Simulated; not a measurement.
# How Cs₂TiF₆ refracts light

Cs₂TiF₆, trigonal, space group P3̄m1 (No. 164), with a = 6.213 Å and c = 5.004 Å. The program computed the response with PBE, for independent particles, on a mesh of 6 × 6 × 4 k-points, with Gaussian lines of 0.17 eV full width. The curves follow from the dielectric function for the field across the optic axis.

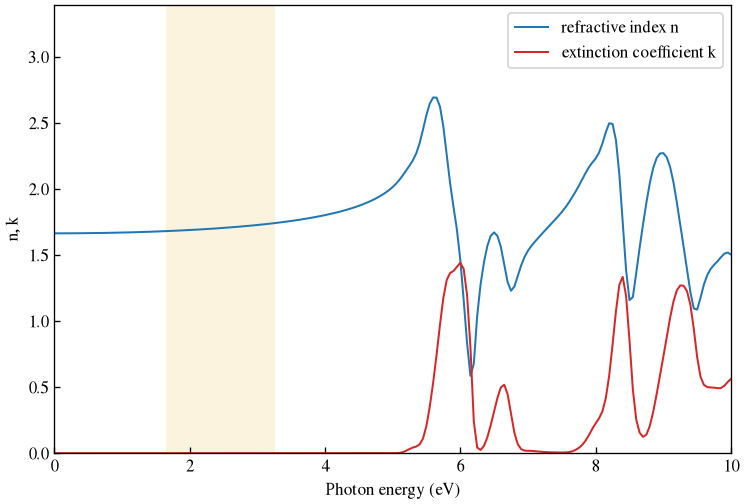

Far below the gap n is 1.66, and at 3 eV it has grown to 1.73. The smallest vertical gap on the mesh is 5.17 eV. k, which sets how fast the wave dies away, is largest at 6.0 eV (1.44). Visible light is shaded. All of it lies below the calculated gap, so a perfect crystal would be colourless at this level.

Small bumps, above all near the onset, can be left over from the k-mesh. Excitons, which would raise the index near the gap, are left out. Local fields are left out too. Since PBE tends to underestimate gaps, a measured index is probably lower.

Measured cost: 38 s on 4 threads of Intel Xeon 6975P-C (Granite Rapids), shared host (SCF and optical response, PBE, Cs2TiF6, 9 atoms, k-mesh 4×4×5, cutoff 420 eV, dense mesh 6×6×4).
